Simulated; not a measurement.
# Mg2Si (Fm-3m): from the cell to its phonons

Wanted: phonon frequencies of Mg2Si (Fm-3m) and what follows from them.

Program: an electronic-structure code. Level of theory: DFT PBEsol, scalar-relativistic, plane waves, PAW. Results are calculated unless marked as measured.

### Step 1. The structure

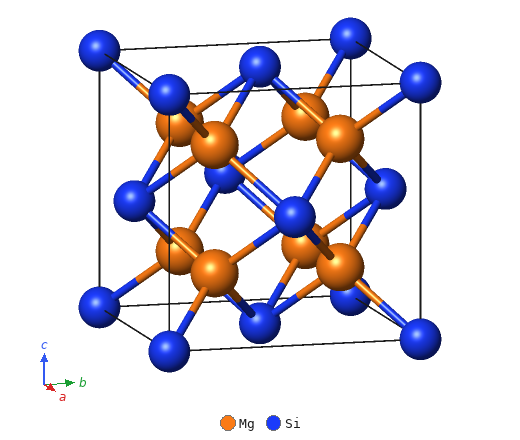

The cell as given, slightly off an axis (magnesium orange, silicon blue). This picture shows the conventional cell, with its axes. Some periodic images of atoms are drawn too.

### Step 2. Relaxation

Harmonic phonons are second derivatives at a point where the forces vanish, and they are wanted at zero stress, so atoms and cell are relaxed first.

Input file input.yaml:

```yaml
crystal:
  lattice:
    - [0.0, 3.175, 3.175]
    - [3.175, 0.0, 3.175]
    - [3.175, 3.175, 0.0]
  atoms:
    - { symbol: Mg, position: [0.25, 0.25, 0.25] }
    - { symbol: Mg, position: [0.75, 0.75, 0.75] }
    - { symbol: Si, position: [0.0, 0.0, 0.0] }
kpoints:
  mp_grid: { grid: [10, 10, 10] }
hamiltonian:
  xc: pbesol
scf:
  occupations: { method: gaussian, width: 0.01 }
output:
  forces: true
  stress: true
  eigenvalues: true
relax:
  adjacent_minimum: "off"
  f_tol: 0.005
  max_steps: 80
  cell: { stress_tol: 0.05 }
```

Run with:

```console
$ dft run input.yaml --threads 4 --pin off --max-ram 7168MiB --backend cpu --events-out ev --progress --plain --runs-dir out
```

Numbers of over 12 decimals in the logs are rounded to 6 here.

The log of the run:

```text
Engine: dft, aarch64-unknown-linux-gnu
Pseudopotentials: kind: paw
Pseudopotential: Mg, paw, valence charge 10, recommended cutoff 420 eV (normal), Mg.paw
Pseudopotential: Si, paw, valence charge 4, recommended cutoff 420 eV (normal), Si.paw
Functional definition: PBEsol
  exchange = pbesol_x
  correlation = pbesol_c
Crystal: 3 atoms, lattice volume = 64.012 Å³
Basis set: ecut = 420 eV, 1243 PW (Γ), exchange–correlation on 64×64×64 points (8 copies of the dense FFT grid, shifted against one another)
Bands: 16, of which v1, the nominal top of the filled ones, is band 12 counted from 1 (11 counted from 0)
Symmetry: 48 space group operations
Space group: Fm-3m (ITA 225), of the structure as read, at distance tolerance 4.0e-5 Å
k-points: 47 of 1000
Non-local potential: Mg, projectors of the file, l = 0: 3, l = 1: 2, l = 2: 1
Non-local potential: Si, projectors of the file, l = 0: 2, l = 1: 2, l = 2: 2
PAW form: soft (Blöchl's): semilocal exchange-correlation on the pseudo side does not see the compensation charge
PAW frozen core: Mg, regenerated for the run's functional, and the local potential with it (the file was generated under x = pbe(κ = 0.804, μ = 0.219515), c = pbe(β = 0.066725))
PAW frozen core: Si, regenerated for the run's functional, and the local potential with it (the file was generated under x = pbe(κ = 0.804, μ = 0.219515), c = pbe(β = 0.066725))
PAW one-centre angular grid: Mg, 110 points (default); XC on 64 Gauss nodes
PAW one-centre angular grid: Si, 110 points (default); XC on 64 Gauss nodes
Initial density: superposition of atomic densities (neutral atoms: chi_scale 0, normalization atom), corrected by the library's trained network
Initial wavefunctions: pseudopotential atomic-orbital guess
Functional: x = pbesol(κ = 0.804, μ = 0.123457), c = pbesol(β = 0.046)
SCF iter   1: F=—  HF=-4446.081684 eV  |F-HF|=—  |Δ(HF+E_count)|=         —  Δρ=5.88e-3  dr2=5.47e-2  ethr=1.77e-3  ⟨swp⟩=6.1  Hψ=3962  notcnv=0
preconditioner: auto → Kerker (q_TF=auto, 2.317 Å⁻¹)  [metal: Δε(μ)=0.002 eV  Ē_g=6.969 eV  σ=0.010 eV  W_gap=0.13  n_scr=14 (ndim 8)  ℏωp=13.1 eV  f_vac=0.012  D(μ)=0.67/eV (n_scr^D=0)]
SCF iter   2: F=—  HF=-4446.070407 eV  |F-HF|=—  |Δ(HF+E_count)|=   1.13e-2  Δρ=3.71e-3  dr2=2.30e-2  ethr=2.28e-4  ⟨swp⟩=1.0  Hψ=1129  notcnv=0
preconditioner: auto → none  [insulator: Δε(μ)=0.052 eV  Ē_g=6.988 eV  σ=0.010 eV  W_gap=1.00  n_scr=14 (ndim 8)  ℏωp=13.1 eV  f_vac=0.011  D(μ)=0.00/eV (n_scr^D=0)  ε∞_Penn≈4.5]
SCF iter   3: F=—  HF=-4446.064225 eV  |F-HF|=—  |Δ(HF+E_count)|=   6.18e-3  Δρ=5.55e-4  dr2=2.91e-4  ethr=9.59e-5  ⟨swp⟩=2.9  Hψ=1186  notcnv=0
SCF iter   4: F=—  HF=-4446.064212 eV  |F-HF|=—  |Δ(HF+E_count)|=   1.25e-5  Δρ=2.36e-4  dr2=6.84e-5  ethr=1.21e-6  ⟨swp⟩=2.0  Hψ=1128  notcnv=0
SCF iter   5: F=—  HF=-4446.064174 eV  |F-HF|=—  |Δ(HF+E_count)|=   3.77e-5  Δρ=4.33e-5  dr2=2.51e-6  ethr=2.85e-7  ⟨swp⟩=2.2  Hψ=1014  notcnv=0
SCF iter   6: F=-4446.064173 eV  HF=-4446.064173 eV  |F-HF|=3.19e-9  |Δ(HF+E_count)|=   8.72e-7  Δρ=3.38e-6  dr2=5.45e-9  ethr=4.17e-10  ⟨swp⟩=4.4  Hψ=3241  notcnv=0
SCF 1 converged in 6 iterations: F = -4446.064173 eV  dr2 = 5.45e-9
  greatest PAW one-centre occupation: 1.000 electrons in one spin orbital (limit 2), on the Mg atom at site 1 (counted from 0), in its partial waves of l = 0
relax step   1: F+E_penalty+E_count = -4446.06417348 eV  Δ(F+E_penalty+E_count) = +0.000e0 eV  max|allowed force component| = 1.542e-17 eV/Å  Δτ_max = 0.0000 Å  P = -0.623 GPa  Ω = 64.012 Å³  (6 SCF iters, dr2 threshold 1.00e-7 eV, accepted)
Crystal: 3 atoms, lattice volume = 63.099 Å³
Initial density: handed on by an earlier stage of this run
Initial wavefunctions: those handed on with the density
iter 1 solved again at ethr=1.38e-6 eV; its pass at ethr=3.10e-3 eV (dr2=3.32e-4 eV) is discarded
SCF iter   1: F=—  HF=-4446.065674 eV  |F-HF|=—  |Δ(HF+E_count)|=         —  Δρ=4.42e-4  dr2=3.17e-4  ethr=1.38e-6  ⟨swp⟩=2.0  Hψ=4675  notcnv=0
preconditioner: auto → none  [insulator: Δε(μ)=0.121 eV  Ē_g=7.077 eV  σ=0.010 eV  W_gap=1.00  n_scr=14 (ndim 8)  ℏωp=13.2 eV  f_vac=0.002  D(μ)=0.00/eV (n_scr^D=0)  ε∞_Penn≈4.5]
SCF iter   2: F=—  HF=-4446.065573 eV  |F-HF|=—  |Δ(HF+E_count)|=   1.01e-4  Δρ=1.37e-4  dr2=1.50e-5  ethr=1.32e-6  ⟨swp⟩=2.0  Hψ=1004  notcnv=0
SCF iter   3: F=—  HF=-4446.065560 eV  |F-HF|=—  |Δ(HF+E_count)|=   1.34e-5  Δρ=6.04e-5  dr2=2.77e-6  ethr=6.23e-8  ⟨swp⟩=1.9  Hψ=924  notcnv=0
SCF iter   4: F=-4446.065559 eV  HF=-4446.065559 eV  |F-HF|=3.81e-9  |Δ(HF+E_count)|=   5.97e-7  Δρ=3.16e-6  dr2=3.97e-9  ethr=1.25e-9  ⟨swp⟩=3.5  Hψ=3090  notcnv=0
SCF 2 converged in 4 iterations: F = -4446.065559 eV  dr2 = 3.97e-9
relax step   2: F+E_penalty+E_count = -4446.06555899 eV  Δ(F+E_penalty+E_count) = -1.386e-3 eV  max|allowed force component| = 6.785e-17 eV/Å  Δτ_max = 0.0000 Å  P = +0.169 GPa  Ω = 63.099 Å³  energy of the carried Pulay correction = +6.759e-5 eV  (4 SCF iters, dr2 threshold 3.00e-7 eV, accepted)
Crystal: 3 atoms, lattice volume = 63.292 Å³
iter 1 solved again at ethr=1.09e-7 eV; its pass at ethr=3.10e-3 eV (dr2=2.61e-5 eV) is discarded
SCF iter   1: F=—  HF=-4446.065658 eV  |F-HF|=—  |Δ(HF+E_count)|=         —  Δρ=9.41e-5  dr2=1.45e-5  ethr=1.09e-7  ⟨swp⟩=2.4  Hψ=4553  notcnv=0
preconditioner: auto → none  [insulator: Δε(μ)=0.113 eV  Ē_g=7.061 eV  σ=0.010 eV  W_gap=1.00  n_scr=14 (ndim 8)  ℏωp=13.2 eV  f_vac=0.003  D(μ)=0.00/eV (n_scr^D=0)  ε∞_Penn≈4.5]
SCF iter   2: F=—  HF=-4446.065645 eV  |F-HF|=—  |Δ(HF+E_count)|=   1.30e-5  Δρ=2.86e-5  dr2=6.64e-7  ethr=6.03e-8  ⟨swp⟩=2.0  Hψ=935  notcnv=0
SCF iter   3: F=—  HF=-4446.065645 eV  |F-HF|=—  |Δ(HF+E_count)|=   1.77e-7  Δρ=1.28e-5  dr2=1.26e-7  ethr=2.99e-10  ⟨swp⟩=5.2  Hψ=3407  notcnv=0
SCF iter   4: F=-4446.065645 eV  HF=-4446.065645 eV  |F-HF|=9.55e-11  |Δ(HF+E_count)|=   3.16e-8  Δρ=6.24e-7  dr2=1.61e-10  ethr=2.99e-10  ⟨swp⟩=4.0  Hψ=2249  notcnv=0
SCF 3 converged in 4 iterations: F = -4446.065645 eV  dr2 = 1.61e-10
relax step   3: F+E_penalty+E_count = -4446.06564471 eV  Δ(F+E_penalty+E_count) = -8.572e-5 eV  max|allowed force component| = 5.860e-17 eV/Å  Δτ_max = 0.0000 Å  P = -0.003 GPa  Ω = 63.292 Å³  energy of the carried Pulay correction = +5.321e-5 eV  (4 SCF iters, dr2 threshold 7.18e-8 eV, accepted)
Basis set: ecut = 420 eV, 1243 PW (Γ), exchange–correlation on 60×60×60 points (8 copies of the dense FFT grid, shifted against one another)
Initial wavefunctions: pseudopotential atomic-orbital guess (no wavefunctions were taken with the density)
iter 1 solved again at ethr=2.11e-7 eV; its pass at ethr=3.10e-3 eV (dr2=5.06e-5 eV) is discarded
SCF iter   1: F=—  HF=-4446.065611 eV  |F-HF|=—  |Δ(HF+E_count)|=         —  Δρ=4.74e-6  dr2=1.68e-9  ethr=2.11e-7  ⟨swp⟩=3.1  Hψ=5812  notcnv=0
eigensolver tolerance schedule: the retry pair's looser diagonalisation over-reported the residual by 30035.64 of it (diagonalisation noise at an unbounded share of the residual, at the tolerance the schedule requests for it); recorded, not acted on — ethr = c·dr2/N_el stays at c = 1.0e-1
preconditioner: auto → none  [insulator: Δε(μ)=0.115 eV  Ē_g=7.061 eV  σ=0.010 eV  W_gap=1.00  n_scr=14 (ndim 8)  ℏωp=13.2 eV  f_vac=0.003  D(μ)=0.00/eV (n_scr^D=0)  ε∞_Penn≈4.5]
SCF iter   2: F=—  HF=-4446.065594 eV  |F-HF|=—  |Δ(HF+E_count)|=   1.70e-5  Δρ=2.62e-6  dr2=8.57e-10  ethr=7.01e-12  ⟨swp⟩=3.1  Hψ=1794  notcnv=0
SCF iter   3: F=—  HF=-4446.065594 eV  |F-HF|=—  |Δ(HF+E_count)|=   1.90e-9  Δρ=1.27e-6  dr2=1.05e-10  ethr=3.57e-12  ⟨swp⟩=2.0  Hψ=1217  notcnv=0
SCF iter   4: F=-4446.065594 eV  HF=-4446.065594 eV  |F-HF|=1.73e-11  |Δ(HF+E_count)|=  8.28e-10  Δρ=2.22e-7  dr2=1.53e-11  ethr=1.00e-12  ⟨swp⟩=6.0  Hψ=3314  notcnv=0
SCF 4 converged in 4 iterations: F = -4446.065594 eV  dr2 = 1.53e-11
relax step   4: F+E_penalty+E_count = -4446.06559414 eV  Δ(F+E_penalty+E_count) = +5.057e-5 eV  max|allowed force component| = 6.168e-17 eV/Å  Δτ_max = 0.0000 Å  P = -0.004 GPa  Ω = 63.292 Å³  stress off target by 3.89e-3 GPa  SCF on the basis re-selected at this cell (its energy is not comparable with the rows above)  (4 SCF iters)
basis re-selected at this cell: Δ(F+E_penalty+E_count) = +5.057e-5 eV, ΔP = -0.001 GPa vs the last step (what re-selecting the basis moved, of the pressure what is left beyond the Pulay correction that the steps carried, after the strain that the cell walked since its last selection, with what the two solves' SCF thresholds leave and, on support functions, any second-order correction that the steps lacked; it is no measure of the basis error at this ecutwfc). The dense FFT grid was sized anew with the basis: this SCF ran on 30×30×30 points, the steps before it on 32×32×32, so part of this shift can come from that change (see relax.cell in the input reference). [rest of the remark cut]
SCF converged after 4 iterations
Free energy (F): -4446.065594 eV
Harris-Foulkes:  -4446.065594 eV  (|F-HF|=1.73e-11)
Internal energy: -4446.065594 eV  (E = F + TS)
E sigma→0 (E₀):  -4446.065594 eV
Fermi energy:    5.991744 eV
--- Per-component energies (eV) ---
  E_band       = -699.121751
  E_kinetic    = 190.900932
  E_local      = -3390.840783  (includes V_loc(G=0)·N_el)
  E_nonlocal   = 218.414463
  E_hartree    = 1229.465081
  E_xc         = -111.736502
  E_vxc        = -120.850440  (∫ρ·V_xc dr)
  E_paw        = -1061.233101  (= ΣΔE_a)
  E_vpaw       = -55.676325  (= ΣTr[D̂ρ^β])
  E_aug_tail   = 0.000001  (compensation charges beyond the density's cutoff)
  E_ewald      = -1521.184970
  E_core_change = 0.149285  (= ΣΔE_core)
  E_smearing   = -0.000000  (= −TS)
  E_closure    = 0.000000  (closes the sum)
  Σ components = -4446.065594   (vs F -4446.065594, Δ=0.00e0)
--- Forces (eV/Å), atoms counted from 1 ---
  atom   1  Mg     0.00000000     0.00000000     0.00000000
  atom   2  Mg    -0.00000000    -0.00000000    -0.00000000
  atom   3  Si    -0.00000000     0.00000000    -0.00000000
  max |Σ_I F_I| component: 3.70e-17 eV/Å
--- Stress (GPa, compression-positive) ---
       -0.003892      -0.000000       0.000000
       -0.000000      -0.003892      -0.000000
       -0.000000      -0.000000      -0.003892
  P = ⅓ Tr σ = -0.0039 GPa (-0.039 kbar)
--- Band table (eV; the first three rows and the last of 47) ---
  k-point 0: bands = [... 8 lower, -3.2352, 5.9344, 5.9344, 5.9344, 7.8086, 8.4959, 8.4959, 8.4959]
  k-point 1: bands = [... 8 lower, -3.1435, 5.0978, 5.8286, 5.8286, 8.0231, 8.6870, 8.6870, 8.9478]
  k-point 2: bands = [... 8 lower, -2.8765, 3.7659, 5.6090, 5.6090, 7.7595, 8.9624, 8.9624, 10.1884]
  k-point 46: bands = [... 8 lower, -1.1630, 2.0071, 2.6564, 3.2785, 8.0959, 8.6276, 10.3540, 10.4677]
--- Relaxed structure (3 steps of the walk, 3 accepted, 1 SCFs on fresh bases) ---
  F+E_penalty+E_count = -4446.06559414 eV   max|allowed force component| = 6.168e-17 eV/Å   (the final SCF, on the basis selected at the relaxed cell)
  cell:  # Å, volume = 63.2923 Å³
    - [0, 3.163056, 3.163056]
    - [3.163056, 0, 3.163056]
    - [3.163056, 3.163056, 0]
  atoms:
    - { symbol: Mg, position: [0.25, 0.25, 0.25] }
    - { symbol: Mg, position: [0.75, 0.75, 0.75] }
    - { symbol: Si, position: [0, 0, 0] }
```

Run time: 2.4 s. Hardware: 4 threads of Arm Neoverse V2, shared host; peak memory 0.37 GiB.

Step by step:

| step | energy less that of the first step (eV) | largest force component (eV/Å) | pressure (GPa) | volume (Å³) |
| --- | --- | --- | --- | --- |
| 1 | 0.0000 | 0.0000 | -0.62 | 64.01 |
| 2 | -0.0014 | 0.0000 | 0.17 | 63.10 |
| 3 | -0.0015 | 0.0000 | 0.00 | 63.29 |
| 4* | -0.0014 | 0.0000 | 0.00 | 63.29 |

Relaxation steps marked * repeat the geometry before them on a plane-wave basis chosen anew for their cell, so energy and pressure can jump there.

Forces are held to the 48 operations that the run works with; a distortion that breaks them can't arise in this run.

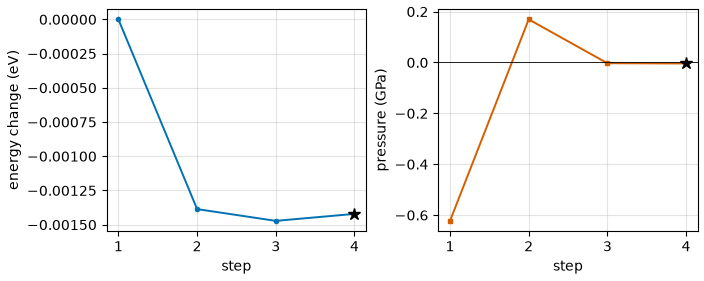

Energy and pressure along the relaxation. Stars mark steps on a basis chosen anew.

| conventional cell, symmetrised | before | after | change |
| --- | --- | --- | --- |
| a (Å) | 6.350 | 6.326 | -0.4 % |
| b (Å) | 6.350 | 6.326 | -0.4 % |
| c (Å) | 6.350 | 6.326 | -0.4 % |
| volume (Å³/atom) | 21.34 | 21.10 | -1.1 % |

The relaxed structure:

```
Mg Si
1.0
     0.00000    3.16306    3.16306
     3.16306    0.00000    3.16306
     3.16306    3.16306    0.00000
Mg Si
2 1
Cartesian
  1.5815 1.5815 1.5815
  4.7446 4.7446 4.7446
  0.0000 0.0000 0.0000
```

This step gave:

- pressure: -0.003892 GPa
- gap on the k-mesh: 0.1148 eV
- volume per atom: 21.10 Å³
- direct gap on mesh: 1.874 eV

In this step the volume went from 21.34 to 21.10 Å³/atom.

### Step 3. Relaxing to small forces for the phonons

Phonons need a cell at rest on their own settings, so the relaxation is repeated with tight tolerances on forces and stress on the k mesh and occupations of the first response run.

Input file input.yaml:

```yaml
crystal:
  lattice:
    - [0.0, 3.1630558917, 3.1630558917]
    - [3.1630558917, 0.0, 3.1630558917]
    - [3.1630558917, 3.1630558917, 0.0]
  atoms:
    - { symbol: Mg, position: [0.25, 0.25, 0.25] }
    - { symbol: Mg, position: [0.75, 0.75, 0.75] }
    - { symbol: Si, position: [0.0, 0.0, 0.0] }
kpoints:
  mp_grid: { grid: [10, 10, 10] }
hamiltonian:
  xc: pbesol
scf:
  occupations: { method: gaussian, width: 0.01 }
output:
  forces: true
  stress: true
  eigenvalues: true
  write_density: true
  write_potential: true
  elf: true
  volumetric_format: npy
relax:
  adjacent_minimum: "off"
  f_tol: 0.001
  max_steps: 60
  cell: { stress_tol: 0.01 }
```

The log of the run:

```text
[...]
Crystal: 3 atoms, lattice volume = 63.292 Å³
Basis set: ecut = 420 eV, 1243 PW (Γ), exchange–correlation on 60×60×60 points (8 copies of the dense FFT grid, shifted against one another)
Bands: 16, of which v1, the nominal top of the filled ones, is band 12 counted from 1 (11 counted from 0)
Symmetry: 48 space group operations
[...]
k-points: 47 of 1000
[...]
--- Relaxed structure (1 steps of the walk, 1 accepted, 1 SCFs on fresh bases) ---
[...]
cell:  # Å, volume = 63.2923 Å³
    - [0.0, 3.1630558917, 3.1630558917]
    - [3.1630558917, 0.0, 3.1630558917]
    - [3.1630558917, 3.1630558917, 0.0]
  atoms:
    - { symbol: Mg, position: [0.25, 0.25, 0.25] }
    - { symbol: Mg, position: [0.75, 0.75, 0.75] }
    - { symbol: Si, position: [0.0, 0.0, 0.0] }
[key lines of the parts left out:]
SCF converged after 6 iterations
Free energy (F): -4446.065594 eV
Fermi energy:    5.991744 eV
P = ⅓ Tr σ = -0.0039 GPa (-0.039 kbar)
```

The job ended after 1.5 s (4 threads; peak memory 0.36 GiB).

Little changed from the start: no atom moved by 0.005 Å and no cell edge by 0.1 %.

This step gave:

| Item | Value |
| --- | --- |
| pressure | -0.003895 GPa |

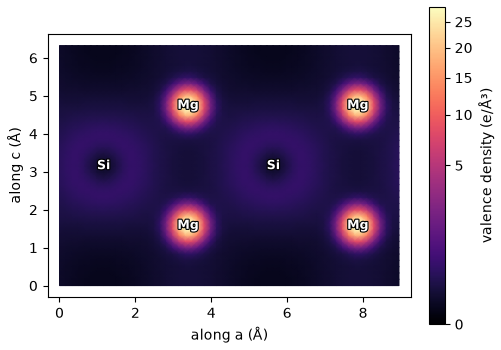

Valence density in the ac plane of a cell with a along [110], b along [-110] and c along [001] of the cube at fractional y = 0.000, with atoms of Mg and Si within 0.2 Å of it. It is the smooth field of the valence electrons, not physical close to the nuclei. The map starts off the cell's origin, so that atoms lie inside it. The colour scale is stretched toward low values.

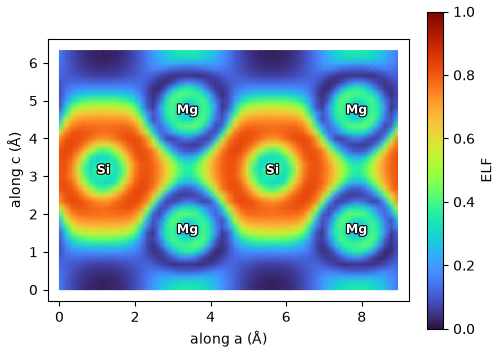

ELF in the ac plane of a cell with a along [110], b along [-110] and c along [001] of the cube at fractional y = 0.000, with atoms of Mg and Si within 0.2 Å of it. It is the smooth field of the valence electrons, not physical close to the nuclei. The map starts off the cell's origin, so that atoms lie inside it.

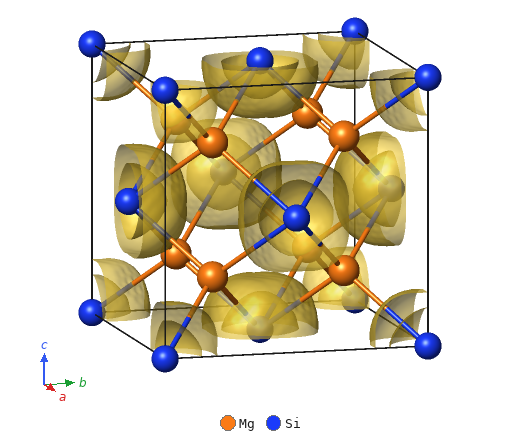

Surface of ELF = 0.75.

(Part 1 of 2 ends here.)

[Logs are printed without paths, hosts, clocks, repeated set-up lines and the standing remarks that a program may print on its own settings, such as how far it seeks lower states.]

[Hosts, paths, dates, database ids (printed as entryN), source tags and the programs' standing remarks are cut or masked in the printed files.]
